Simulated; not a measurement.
# Field-gradient calculation of LiFePO4 (part 1 of 2)

The run: field-gradient calculation of LiFePO4 (Pnma, 28 atoms in the cell). Method and program: DFT, PBE, plane waves, PAW, spin-polarised.

The structure derives from an entry of the Crystallography Open Database. Some settings of this run were made unusual or wrong on purpose.

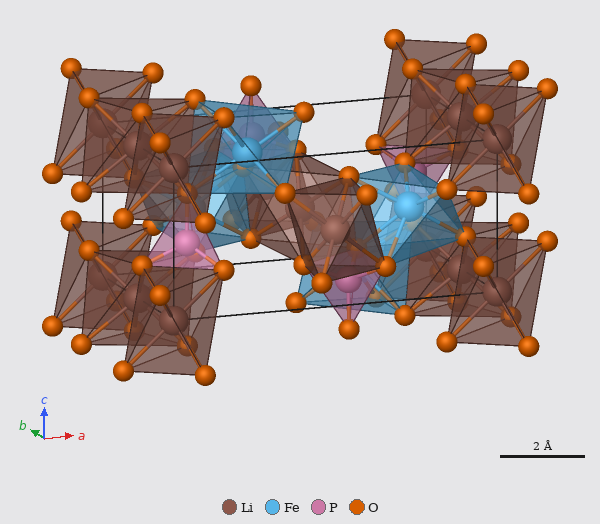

The structure as given in the input (polyhedral view of the cell of the calculation, seen slightly off an axis; polyhedra are completed across the faces of the cell).

**Input**
```yaml
crystal:
  lattice:
    - [8.25952, 0.0, 0.0]
    - [0.0, 4.80512, 0.0]
    - [0.0, 0.0, 3.75208]
  atoms:
    - { symbol: Li, position: [0.0, 0.0, 0.0] }
    - { symbol: Li, position: [0.5, 0.0, 0.5] }
    - { symbol: Li, position: [0.5, 0.5, 0.5] }
    - { symbol: Li, position: [0.0, 0.5, 0.0] }
    - { symbol: Fe, position: [0.282211, 0.25, 0.97472], spin: 4.0 }
    - { symbol: Fe, position: [0.217789, 0.75, 0.47472], spin: 4.0 }
    - { symbol: Fe, position: [0.782211, 0.25, 0.52528], spin: 4.0 }
    - { symbol: Fe, position: [0.717789, 0.75, 0.02528], spin: 4.0 }
    - { symbol: P, position: [0.094859, 0.25, 0.41827] }
    - { symbol: P, position: [0.405141, 0.75, 0.91827] }
    - { symbol: P, position: [0.594859, 0.25, 0.08173] }
    - { symbol: P, position: [0.905141, 0.75, 0.58173] }
    - { symbol: O, position: [0.09697, 0.25, 0.7426] }
    - { symbol: O, position: [0.40303, 0.75, 0.2426] }
    - { symbol: O, position: [0.59697, 0.25, 0.7574] }
    - { symbol: O, position: [0.90303, 0.75, 0.2574] }
    - { symbol: O, position: [0.4572, 0.25, 0.20584] }
    - { symbol: O, position: [0.0428, 0.75, 0.70584] }
    - { symbol: O, position: [0.9572, 0.25, 0.29416] }
    - { symbol: O, position: [0.5428, 0.75, 0.79416] }
    - { symbol: O, position: [0.16557, 0.04656, 0.28492] }
    - { symbol: O, position: [0.33443, 0.95344, 0.78492] }
    - { symbol: O, position: [0.66557, 0.45344, 0.21508] }
    - { symbol: O, position: [0.83443, 0.54656, 0.71508] }
    - { symbol: O, position: [0.83443, 0.95344, 0.71508] }
    - { symbol: O, position: [0.66557, 0.04656, 0.21508] }
    - { symbol: O, position: [0.33443, 0.54656, 0.78492] }
    - { symbol: O, position: [0.16557, 0.45344, 0.28492] }
magnetization:
  spin_polarized: true
kpoints:
  mp_grid: { grid: [3, 4, 5] }
scf:
  occupations: { method: fermi_dirac, width: 0.02 }
  max_iter: 80
hamiltonian:
  xc: pbe
  pseudopotentials: { kind: paw }
output:
  forces: true
  stress: true
  populations: true
  efg:
    quadrupole_moments_barn: { Li: -0.0401, Fe: 0.16, O: -0.02558 }
    contact_densities: true
```

Machine: 4 threads of Intel Xeon @ 2.50GHz (Skylake/Cascade Lake), 64 GiB of memory available, shared host.

Launched with:
```bash
dft run input.yaml --threads 4 --pin off --max-ram 10240MiB --backend cpu --events-out ev --progress --plain --runs-dir out
```

**What the program printed**
```
Engine: dft, x86_64-unknown-linux-gnu
Pseudopotentials: kind: paw
Pseudopotential: Li, paw, valence charge 3, recommended cutoff 420 eV (normal), Li.paw
Pseudopotential: Fe, paw, valence charge 16, recommended cutoff 420 eV (normal), Fe.paw
Pseudopotential: P, paw, valence charge 5, recommended cutoff 420 eV (normal), P.paw
Pseudopotential: O, paw, valence charge 6, recommended cutoff 420 eV (normal), O.paw
Functional definition: PBE
  parameter kappa = 0.804
  parameter beta = 0.06672455060314922
  exchange = pbe_x(kappa = kappa, mu = beta*pi^2/3)
  correlation = pbe_c(beta = beta)
Crystal: 28 atoms, lattice volume = 148.912 Å³
Basis set: ecut = 420 eV, 2911 PW (Γ), exchange–correlation on 120×72×54 points (8 copies of the dense FFT grid, shifted against one another)
Bands: 132, of which v1, the nominal top of the filled ones, is band 96 counted from 1 (95 counted from 0)
Symmetry: 8 space group operations
Space group: Pnma (ITA 62), of the structure as read, at distance tolerance 5.3e-5 Å
Magnetic group: BNS 62.441 (UNI 539), of the structure as read, at distance tolerance 5.3e-5 Å
k-points: 18 of 60
Non-local potential: Li, projectors of the file, l = 0: 3, l = 1: 2, l = 2: 1
Non-local potential: Fe, projectors of the file, l = 0: 3, l = 1: 2, l = 2: 3, l = 3: 1
Non-local potential: P, projectors of the file, l = 0: 2, l = 1: 2, l = 2: 2
Non-local potential: O, projectors of the file, l = 0: 2, l = 1: 2, l = 2: 1
PAW form: soft (Blöchl's): semilocal exchange-correlation on the pseudo side does not see the compensation charge
PAW one-centre angular grid: Li, 110 points (default); XC on 64 Gauss nodes
PAW one-centre angular grid: Fe, 590 points (default); XC on 64 Gauss nodes
PAW one-centre angular grid: P, 110 points (default); XC on 64 Gauss nodes
PAW one-centre angular grid: O, 110 points (default); XC on 64 Gauss nodes
Initial density: superposition of atomic densities (chi_scale 0.1, normalization cell, long waves kept (reshape's long-wave potential 0.05 eV rms))
Starting moments: Σ|m| = 16 μB on 4 of 28 sites
Initial wavefunctions: pseudopotential atomic-orbital guess
Functional: x = pbe(κ = 0.804, μ = 0.2195149727645171), c = pbe(β = 0.06672455060314922)
SCF iter   1: F=—  HF=-30750.572961 eV  |F-HF|=—  |Δ(HF+E_count)|=         —  Δρ=3.36e-1 (↑2.16e-1 ↓3.36e-1)  dr2=7.49e1  dr2_m=7.88e1  M=0.000 μB ∫|m|=0.830 μB  β_m=0.30  ethr=3.10e-3  ⟨swp⟩=6.9  Hψ=21520  notcnv=0  defer=319
Mixer restart at iter 1: flushing history
preconditioner: auto → Resta (q_TF=auto, 2.846 Å⁻¹)  ε∞=3.9  [insulator: Δε(μ)=0.530 eV  Ē_g=22.195 eV  σ=0.020 eV  W_gap=1.00  n_scr=60 (ndim 8)  ℏωp=37.5 eV  f_vac=0.000  D(μ)=0.00/eV (n_scr^D=0)  ε∞_Penn≈3.9]
spin=Collinear: Resta preconditioning applied to the charge; magnetization (m = ρ↑ − ρ↓) channel mixes plain (no charge-response kernel on spin).
SCF iter   2: F=—  HF=-30740.728580 eV  |F-HF|=—  |Δ(HF+E_count)|=    9.84e0  Δρ=2.18e-1 (↑1.62e-1 ↓2.18e-1)  dr2=2.66e1  dr2_m=3.97e1  M=0.000 μB ∫|m|=0.639 μB  β_m=0.59  ethr=3.10e-3  ⟨swp⟩=3.2  Hψ=9523  notcnv=0  defer=1008
SCF iter   3: F=—  HF=-30742.213450 eV  |F-HF|=—  |Δ(HF+E_count)|=    1.48e0  Δρ=4.59e-2 (↑1.38e-2 ↓4.59e-2)  dr2=4.28e0  dr2_m=5.41e-1  M=0.000 μB ∫|m|=0.127 μB  β_m=0.58  ethr=3.10e-3  ⟨swp⟩=2.8  Hψ=8704  notcnv=0  defer=1008
SCF iter   4: F=—  HF=-30742.222422 eV  |F-HF|=—  |Δ(HF+E_count)|=   8.97e-3  Δρ=1.52e-2 (↑1.52e-2 ↓9.84e-3)  dr2=3.55e-1  dr2_m=1.64e-2  M=0.000 μB ∫|m|=0.043 μB  β_m=0.58  ethr=2.23e-3  ⟨swp⟩=3.0  Hψ=9023  notcnv=0  defer=1008
SCF iter   5: F=—  HF=-30742.121444 eV  |F-HF|=—  |Δ(HF+E_count)|=   1.01e-1  Δρ=4.46e-3 (↑4.46e-3 ↓3.99e-3)  dr2=4.84e-2  dr2_m=4.11e-4  M=0.000 μB ∫|m|=0.015 μB  β_m=0.79  ethr=1.85e-4  ⟨swp⟩=3.0  Hψ=9346  notcnv=0  defer=1008
SCF iter   6: F=—  HF=-30742.133155 eV  |F-HF|=—  |Δ(HF+E_count)|=   1.17e-2  Δρ=1.52e-3 (↑1.47e-3 ↓1.52e-3)  dr2=9.27e-3  dr2_m=2.45e-6  M=0.000 μB ∫|m|=0.001 μB  β_m=0.83  ethr=2.52e-5  ⟨swp⟩=2.0  Hψ=8496  notcnv=0  defer=1008
SCF iter   7: F=—  HF=-30742.131587 eV  |F-HF|=—  |Δ(HF+E_count)|=   1.57e-3  Δρ=2.22e-4 (↑2.05e-4 ↓2.22e-4)  dr2=1.61e-4  dr2_m=4.01e-7  M=0.000 μB ∫|m|=0.000 μB  β_m=0.84  ethr=4.83e-6  ⟨swp⟩=2.8  Hψ=8406  notcnv=0  defer=1008
SCF iter   8: F=—  HF=-30742.131647 eV  |F-HF|=—  |Δ(HF+E_count)|=   5.98e-5  Δρ=1.24e-4 (↑1.24e-4 ↓1.23e-4)  dr2=6.35e-5  dr2_m=9.98e-9  M=0.000 μB ∫|m|=0.000 μB  β_m=0.92  ethr=8.38e-8  ⟨swp⟩=2.0  Hψ=7119  notcnv=0  defer=1008
SCF iter   9: F=—  HF=-30742.131457 eV  |F-HF|=—  |Δ(HF+E_count)|=   1.90e-4  Δρ=3.64e-5 (↑3.64e-5 ↓3.49e-5)  dr2=4.67e-6  dr2_m=1.46e-8  M=0.000 μB ∫|m|=0.000 μB  β_m=0.85  ethr=3.31e-8  ⟨swp⟩=2.1  Hψ=6698  notcnv=0  defer=1008
SCF iter  10: F=—  HF=-30742.131457 eV  |F-HF|=—  |Δ(HF+E_count)|=   4.55e-8  Δρ=9.07e-6 (↑7.81e-6 ↓9.07e-6)  dr2=3.40e-7  dr2_m=1.20e-9  M=0.000 μB ∫|m|=0.000 μB  β_m=0.93  ethr=2.43e-9  ⟨swp⟩=2.2  Hψ=7352  notcnv=0  defer=1008
SCF iter  11: F=—  HF=-30742.131457 eV  |F-HF|=—  |Δ(HF+E_count)|=   9.00e-8  Δρ=2.70e-6 (↑2.70e-6 ↓2.65e-6)  dr2=2.96e-8  dr2_m=1.13e-11  M=0.000 μB ∫|m|=0.000 μB  β_m=0.91  ethr=1.77e-10  ⟨swp⟩=2.0  Hψ=6809  notcnv=0  defer=1008
SCF iter  12: F=-30742.131457 eV  HF=-30742.131457 eV  |F-HF|=3.65e-9  |Δ(HF+E_count)|=  3.53e-10  Δρ=1.10e-6 (↑1.00e-6 ↓1.10e-6)  dr2=5.24e-9  dr2_m=6.97e-12  M=0.000 μB ∫|m|=0.000 μB  ethr=1.54e-11  ⟨swp⟩=15.4  Hψ=31039  notcnv=0
SCF 1 converged in 12 iterations: F = -30742.131457 eV  dr2 = 5.24e-9
  greatest PAW one-centre occupation: 1.004 electrons in one spin orbital (limit 2), on the Fe atom at site 7 (counted from 0), in its partial waves of l = 1
```

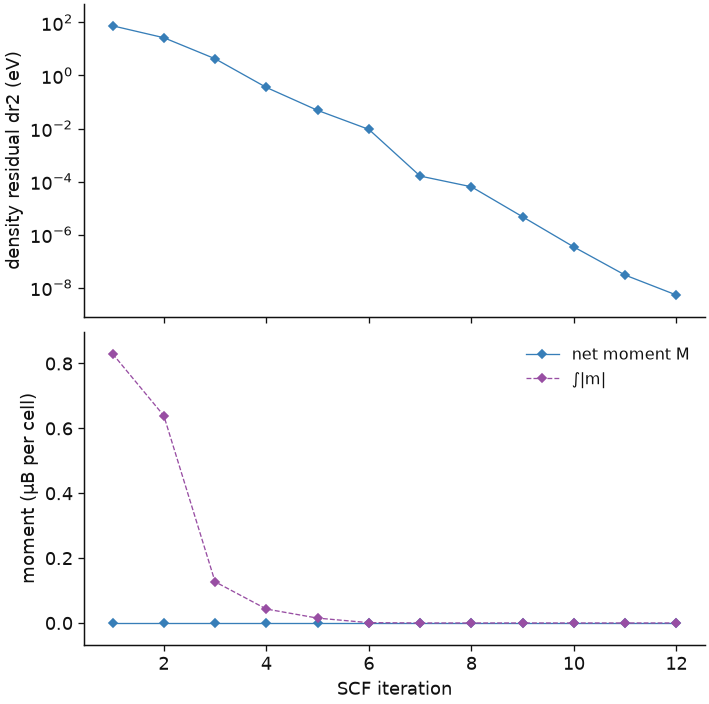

Convergence of the self-consistent field: density residual dr2 and magnetic moment against the SCF iteration. The residual falls at every step. The net moment stays at 0.0 μB per cell, and ∫|m| falls to zero.

```
WARN: the starting moments were not kept: the SCF closed with an absolute magnetisation of 1.3e-6 μB, where they sum to 16 μB in size (4 sites). That is at most 0.1 of that sum. Measured as dr2_m measures the in/out step, that magnetisation stands 2.9e-13 eV from none, at or under the dr2_threshold of 1.0e-7 eV: it is no larger than a step whose dr2_m would equal this threshold. The system may hold no moment; this SCF shows only that its start led to no more than that. To try another start: raise the starting moments (crystal.atoms[].spin, magnetization.per_species, magnetization.initial_magnetization, or on a non-collinear deck that types none of these the spinor_matrix: blocks that start its atoms; where the total moment is fixed, keep their sum and leave initial_magnetization as it is; typed ones take the place of any that the run laid by itself, positive ones on a crystal's lanthanoids without a Hubbard term where scf.initial_density.shell_occupations: [] is typed) or, if the notice of its spin-set hold's release reads "site moments contracting" or "site moments show no strong build", lengthen the hold (scf.mixing.spin_hold: { on: { confirm: 4 } }). Each may lead to a state that holds a moment. A second SCF, from the converged charge density, with the starting moments and any scf.initial_density.shell_occupations laid on it anew, would have followed, and was not run: the deck does not ask for one (magnetization.retry_lost_moments is false, the default). To let it run, set magnetization.retry_lost_moments: true and run the deck again, where that key's refused combinations let it; where memory then withholds it, that run's warning says so.
SCF converged after 12 iterations
Magnetization: 0.0000 μB (96.0000 up, 96.0000 down)
Absolute magnetization: 0.0000 μB (∫|ρ↑−ρ↓|, with the PAW one-centre terms)
Spin contamination: 0.0000 ħ² per cell (⟨S²⟩ above its minimum at these occupations)
Per-site moments (μB) at R_I (Å): [(2.5579668521392845e-10, 0.6885440576966818), (2.557967330781175e-10, 0.6885440576966817), (2.5579690621072105e-10, 0.6885440576966818), (2.557967432694702e-10, 0.6885440576966818), (1.2207196775618847e-7, 0.680789533791074), (1.2207196783103683e-7, 0.6807895337910739), (1.220719677848043e-7, 0.680789533791074), (1.2207196777312717e-7, 0.6807895337910739), (-2.858295526242479e-9, 0.5020277665816141), (-2.858295578594939e-9, 0.5020277665816141), (-2.8582955341923582e-9, 0.5020277665816141), (-2.8582954859609928e-9, 0.5020277665816139), (-7.746988287642866e-9, 0.5020277665816141), (-7.746988336629638e-9, 0.5020277665816141), (-7.74698830205003e-9, 0.5020277665816141), (-7.74698834441313e-9, 0.5020277665816139), (-1.664918197391072e-8, 0.5068233470303223), (-1.66491819415538e-8, 0.5068233470303223), (-1.6649181991192645e-8, 0.506823347030322), (-1.6649181946891088e-8, 0.5068233470303222), (-1.3624658266637271e-8, 0.5130698327833842), (-1.3624658267432546e-8, 0.5130698327833841), (-1.3624658206906589e-8, 0.5130698327833841), (-1.3624658167092988e-8, 0.5130698327833842), (-1.3624658248244636e-8, 0.5130698327833841), (-1.3624658282831262e-8, 0.5130698327833841), (-1.3624658213646197e-8, 0.5130698327833842), (-1.3624658233363847e-8, 0.5130698327833842)]
Free energy (F): -30742.131457 eV
Harris-Foulkes:  -30742.131457 eV  (|F-HF|=3.65e-9)
Internal energy: -30742.131457 eV  (E = F + TS)
E sigma→0 (E₀):  -30742.131457 eV
Fermi energy:    22.140292 eV
--- Per-component energies (eV) ---
  E_band       = -146.187060
  E_kinetic    = 5151.739836
  E_local      = -14681.411512  (includes V_loc(G=0)·N_el)
  E_nonlocal   = 1799.262757
  E_hartree    = 6052.044167
  E_xc         = -2053.137253
  E_vxc        = -2560.765557  (∫ρ·V_xc dr)
  E_paw        = -10458.108751  (= ΣΔE_a)
  E_vpaw       = -1959.144854  (= ΣTr[D̂ρ^β])
  E_aug_tail   = 0.049546  (compensation charges beyond the density's cutoff)
  E_ewald      = -16552.570247
  E_smearing   = -0.000000  (= −TS)
  E_closure    = -0.000000  (closes the sum)
  Σ components = -30742.131457   (vs F -30742.131457, Δ=0.00e0)
--- Forces (eV/Å), atoms counted from 1 ---
  atom   1  Li     0.00000000     0.00000000    -0.00000000
  atom   2  Li     0.00000000     0.00000000     0.00000000
  atom   3  Li     0.00000000     0.00000000     0.00000000
  atom   4  Li     0.00000000     0.00000000    -0.00000000
  atom   5  Fe    -5.32123559     0.00000000     1.92971745
  atom   6  Fe     5.32123559     0.00000000     1.92971745
  atom   7  Fe    -5.32123559     0.00000000    -1.92971745
  atom   8  Fe     5.32123559     0.00000000    -1.92971745
  atom   9  P      2.01709233     0.00000000     1.96434474
  atom  10  P     -2.01709233     0.00000000     1.96434474
  atom  11  P      2.01709233     0.00000000    -1.96434474
  atom  12  P     -2.01709233     0.00000000    -1.96434474
  atom  13  O     -1.75255294     0.00000000    36.46865558
  atom  14  O      1.75255294     0.00000000    36.46865558
  atom  15  O     -1.75255294     0.00000000   -36.46865558
  atom  16  O      1.75255294     0.00000000   -36.46865558
  atom  17  O    -32.70871967     0.00000000    14.67081170
  atom  18  O     32.70871967     0.00000000    14.67081170
  atom  19  O    -32.70871967     0.00000000   -14.67081170
  atom  20  O     32.70871967     0.00000000   -14.67081170
  atom  21  O     14.60480512   -25.13927914   -15.10650803
  atom  22  O    -14.60480512    25.13927914   -15.10650803
  atom  23  O     14.60480512    25.13927914    15.10650803
  atom  24  O    -14.60480512   -25.13927914    15.10650803
  atom  25  O    -14.60480512    25.13927914    15.10650803
  atom  26  O     14.60480512   -25.13927914    15.10650803
  atom  27  O    -14.60480512   -25.13927914   -15.10650803
  atom  28  O     14.60480512    25.13927914   -15.10650803
  max |Σ_I F_I| component: 3.55e-15 eV/Å
--- Stress (GPa, compression-positive) ---
      427.789249       0.000000      -0.000000
        0.000000     437.017977      -0.000000
       -0.000000      -0.000000     459.393792
  P = ⅓ Tr σ = 441.4003 GPa (4414.003 kbar)
```
